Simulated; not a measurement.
# Preparing GaN (F-43m) as a host crystal, part 2 of 2

Aim: the runs on the perfect crystal GaN (F-43m) that a defect calculation needs first.

Plane-wave PAW DFT, r2SCAN; relaxation of the host's cell and atoms; PAW set soft_1 (the session's first sound run).

So far. Step 3 (Dielectric tensors of the host): The electronic dielectric tensor is isotropic, 6.00. The static dielectric tensor is isotropic, 10.56.

**5. Defect free supercell at the zone centre**

Level of this step: plane-wave PAW DFT, r2SCAN; single point of the defect-free host, a test of the k-point sampling; PAW set soft_1.

System of this step: GaN (F-43m). The cell holds 54 atoms: 27 Ga and 27 N. Its edges and angles: a = 9.542 Å, b = 9.542 Å, c = 9.542 Å, α = 60.0°, β = 60.0°, γ = 60.0°.

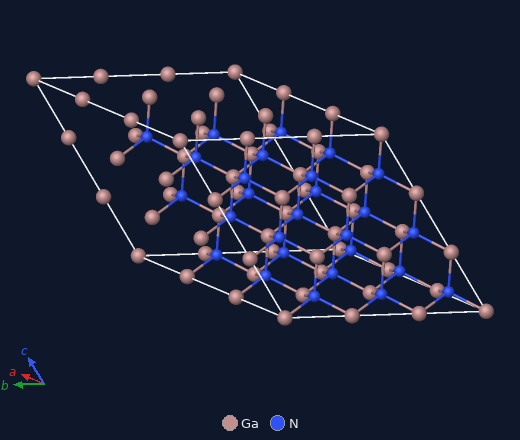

The cell of this step (gallium pink, nitrogen blue). Bonds to atoms that aren't drawn are left out. Some periodic images of atoms are drawn too.

Contents of pristine.sampling_gamma/input.yaml:

```yaml
crystal:
  lattice:
    - [0.0, 6.7472908487, 6.7472908487]
    - [6.7472908487, 0.0, 6.7472908487]
    - [6.7472908487, 6.7472908487, 0.0]
  atoms:
    - { symbol: Ga, position: [0.0, 0.0, 0.0] }
    - { symbol: "N", position: [0.0833333333, 0.0833333333, 0.0833333333] }
    - { symbol: Ga, position: [0.0, 0.0, 0.3333333333] }
    - { symbol: "N", position: [0.0833333333, 0.0833333333, 0.4166666667] }
    - { symbol: Ga, position: [0.0, 0.0, 0.6666666667] }
    - { symbol: "N", position: [0.0833333333, 0.0833333333, 0.75] }
    - { symbol: Ga, position: [0.0, 0.3333333333, 0.0] }
    - { symbol: "N", position: [0.0833333333, 0.4166666667, 0.0833333333] }
    - { symbol: Ga, position: [0.0, 0.3333333333, 0.3333333333] }
    - { symbol: "N", position: [0.0833333333, 0.4166666667, 0.4166666667] }
    - { symbol: Ga, position: [0.0, 0.3333333333, 0.6666666667] }
    - { symbol: "N", position: [0.0833333333, 0.4166666667, 0.75] }
    - { symbol: Ga, position: [0.0, 0.6666666667, 0.0] }
    - { symbol: "N", position: [0.0833333333, 0.75, 0.0833333333] }
    - { symbol: Ga, position: [0.0, 0.6666666667, 0.3333333333] }
    - { symbol: "N", position: [0.0833333333, 0.75, 0.4166666667] }
    - { symbol: Ga, position: [0.0, 0.6666666667, 0.6666666667] }
    - { symbol: "N", position: [0.0833333333, 0.75, 0.75] }
    - { symbol: Ga, position: [0.3333333333, 0.0, 0.0] }
    - { symbol: "N", position: [0.4166666667, 0.0833333333, 0.0833333333] }
    - { symbol: Ga, position: [0.3333333333, 0.0, 0.3333333333] }
    - { symbol: "N", position: [0.4166666667, 0.0833333333, 0.4166666667] }
    - { symbol: Ga, position: [0.3333333333, 0.0, 0.6666666667] }
    - { symbol: "N", position: [0.4166666667, 0.0833333333, 0.75] }
    - { symbol: Ga, position: [0.3333333333, 0.3333333333, 0.0] }
    - { symbol: "N", position: [0.4166666667, 0.4166666667, 0.0833333333] }
    - { symbol: Ga, position: [0.3333333333, 0.3333333333, 0.3333333333] }
    - { symbol: "N", position: [0.4166666667, 0.4166666667, 0.4166666667] }
    - { symbol: Ga, position: [0.3333333333, 0.3333333333, 0.6666666667] }
    - { symbol: "N", position: [0.4166666667, 0.4166666667, 0.75] }
    - { symbol: Ga, position: [0.3333333333, 0.6666666667, 0.0] }
    - { symbol: "N", position: [0.4166666667, 0.75, 0.0833333333] }
    - { symbol: Ga, position: [0.3333333333, 0.6666666667, 0.3333333333] }
    - { symbol: "N", position: [0.4166666667, 0.75, 0.4166666667] }
    - { symbol: Ga, position: [0.3333333333, 0.6666666667, 0.6666666667] }
    - { symbol: "N", position: [0.4166666667, 0.75, 0.75] }
    - { symbol: Ga, position: [0.6666666667, 0.0, 0.0] }
    - { symbol: "N", position: [0.75, 0.0833333333, 0.0833333333] }
    - { symbol: Ga, position: [0.6666666667, 0.0, 0.3333333333] }
    - { symbol: "N", position: [0.75, 0.0833333333, 0.4166666667] }
    - { symbol: Ga, position: [0.6666666667, 0.0, 0.6666666667] }
    - { symbol: "N", position: [0.75, 0.0833333333, 0.75] }
    - { symbol: Ga, position: [0.6666666667, 0.3333333333, 0.0] }
    - { symbol: "N", position: [0.75, 0.4166666667, 0.0833333333] }
    - { symbol: Ga, position: [0.6666666667, 0.3333333333, 0.3333333333] }
    - { symbol: "N", position: [0.75, 0.4166666667, 0.4166666667] }
    - { symbol: Ga, position: [0.6666666667, 0.3333333333, 0.6666666667] }
    - { symbol: "N", position: [0.75, 0.4166666667, 0.75] }
    - { symbol: Ga, position: [0.6666666667, 0.6666666667, 0.0] }
    - { symbol: "N", position: [0.75, 0.75, 0.0833333333] }
    - { symbol: Ga, position: [0.6666666667, 0.6666666667, 0.3333333333] }
    - { symbol: "N", position: [0.75, 0.75, 0.4166666667] }
    - { symbol: Ga, position: [0.6666666667, 0.6666666667, 0.6666666667] }
    - { symbol: "N", position: [0.75, 0.75, 0.75] }
basis:
  ecutwfc: 500
  xc_grid: 2
hamiltonian:
  xc: r2scan
  pseudopotentials: { kind: paw, paw: { folder: soft_1 } }
kpoints:
  mp_grid: { grid: [1, 1, 1] }
scf:
  occupations: { method: fermi_dirac, width: 0.01 }
  max_iter: 100
  lower_state_search: "off"
checkpoint:
  write: "../pristine.sampling_gamma.run"
  compress: false
  write_wavefunctions: false
  write_every: 100000
```

Started as:

```
$ dft run input.yaml --threads 32 --pin off --max-ram 84787MiB --backend cuda --events-out ev --progress --plain --runs-dir out --max-vram 78GiB
```

Numbers of over 12 decimals in the logs are rounded to 6 here.

Output:

```text
[...]
GPU FFT provider: cuFFT
GPU libraries: cuBLAS 13.8.1, cuFFT 12.4.0, cuSOLVER 12.3.2
[...]
Crystal: 54 atoms, lattice volume = 614.353 Å³
Basis set: ecut = 500 eV, 15593 PW (Γ), exchange–correlation on 144×144×144 points (8 copies of the dense FFT grid, shifted against one another)
Bands: 297, of which v1, the nominal top of the filled ones, is band 243 counted from 1 (242 counted from 0)
Symmetry: 648 space group operations
[...]
k-points: 1
[...]
GPU buffer pool allocated for 373248 grid points (all kernels)
[...]
SCF iter   1: F=-112727.109717 eV  HF=-112769.737720 eV  |Δ(HF+E_count)|=         —  Δρ=1.21e-1  dr2=7.51e1  dr2_τ=8.78e0  Hψ=867
[...]
SCF iter   3: F=-112754.321215 eV  HF=-112754.503874 eV  |Δ(HF+E_count)|=    1.15e0  Δρ=1.87e-2  dr2=1.61e0  dr2_τ=1.01e-1  Hψ=342
automatic band count: iteration 3 solves 281 bands in place of 297: the levels show a gap, and the empty bands left out lie too high to hold charge; the band table lists the bands solved (type scf.n_extra_bands for more)
SCF iter   4: F=-112754.480083 eV  HF=-112754.457390 eV  |Δ(HF+E_count)|=   4.65e-2  Δρ=3.60e-3  dr2=4.91e-2  dr2_τ=2.58e-3  Hψ=342
[...]
SCF iter   9: F=-112754.489043 eV  HF=-112754.489043 eV  |Δ(HF+E_count)|=   1.21e-6  Δρ=3.75e-6  dr2=5.16e-8  dr2_τ=1.25e-9  Hψ=775
SCF 1 converged in 9 iterations: F = -112754.489043 eV  dr2 = 5.16e-8
[...]
SCF converged after 9 iterations
Free energy (F): -112754.489043 eV
[...]
Internal energy: -112754.489043 eV  (E = F + TS)
E sigma→0 (E₀):  -112754.489043 eV
Fermi energy:    10.656260 eV
[...]
```

The job ended after 1.1 s (1 × NVIDIA GB200 with 32 threads of Arm Neoverse V2, shared host; peak memory 1 GiB; 2.7 s of CPU time).

**6. Defect free supercell at the quarter point**

The supercell is run at one point off the zone centre, to see how far that sampling misses the dense mesh.

pristine.sampling_quarter/input.yaml, as its differences from pristine.sampling_gamma/input.yaml of step 5:

```diff
@@ -67,3 +67,3 @@
 kpoints:
-  mp_grid: { grid: [1, 1, 1] }
+  mp_grid: { grid: [1, 1, 1], shift: [0.25, 0.25, 0.25] }
 scf:
@@ -73,3 +73,3 @@
 checkpoint:
-  write: "../pristine.sampling_gamma.run"
+  write: "../pristine.sampling_quarter.run"
   compress: false
```

Output:

```text
[...]
GPU FFT provider: cuFFT
GPU libraries: cuBLAS 13.8.1, cuFFT 12.4.0, cuSOLVER 12.3.2
[...]
Crystal: 54 atoms, lattice volume = 614.353 Å³
Basis set: ecut = 500 eV, 15593 PW (Γ), exchange–correlation on 144×144×144 points (8 copies of the dense FFT grid, shifted against one another)
Bands: 297, of which v1, the nominal top of the filled ones, is band 243 counted from 1 (242 counted from 0)
Symmetry: 162 space group operations
k-points: 1
[...]
GPU buffer pool allocated for 373248 grid points (all kernels)
[...]
SCF iter   1: F=-112733.044734 eV  HF=-112772.471901 eV  |Δ(HF+E_count)|=         —  Δρ=1.18e-1  dr2=7.03e1  dr2_τ=8.19e0  Hψ=936
[...]
SCF iter   9: F=-112758.556231 eV  HF=-112758.556231 eV  |Δ(HF+E_count)|=   1.26e-6  Δρ=4.00e-6  dr2=6.50e-8  dr2_τ=1.48e-9  Hψ=814
SCF 1 converged in 9 iterations: F = -112758.556231 eV  dr2 = 6.50e-8
[...]
SCF converged after 9 iterations
Free energy (F): -112758.556231 eV
[...]
Internal energy: -112758.556231 eV  (E = F + TS)
E sigma→0 (E₀):  -112758.556231 eV
Fermi energy:    10.877720 eV
[...]
```

Run time: 1.4 s. Hardware: 1 × NVIDIA GB200 with 32 threads; peak memory 1.4 GiB; 2.8 s of CPU time.

**7. Outcome**

* primitive cell vectors, lengths: 3.181, 3.181, 3.181 Å
* electronic dielectric constant: 6.00
* static dielectric constant: 10.56
* gap on the k-mesh of the response run (PBEsol): 1.70 eV
* energy an atom at the zone centre alone less that on the dense mesh: 0.142 eV
* energy an atom at one point at (¼, ¼, ¼) less that on the dense mesh: 0.067 eV

In words: The k-mesh can miss the band edges, so this gap is an upper bound at this level. All at zero temperature.

[Logs are printed without paths, hosts, clocks, repeated set-up lines and the standing remarks that a program may print on its own settings, such as how far it seeks lower states.]

[Hosts, paths, dates, database ids (printed as entryN), source tags and the programs' standing remarks are cut or masked in the printed files.]

[Runs of the host that timed out are not shown.]

[For some hosts the program warned that the k-mesh of the response run may be too coarse for force constants and the static dielectric constant; such warnings are not always shown.]

[The program warned that the k-mesh of a response run behind this text may be too coarse: force constants, and the static dielectric constant and all else formed from them, are not shown converged.]
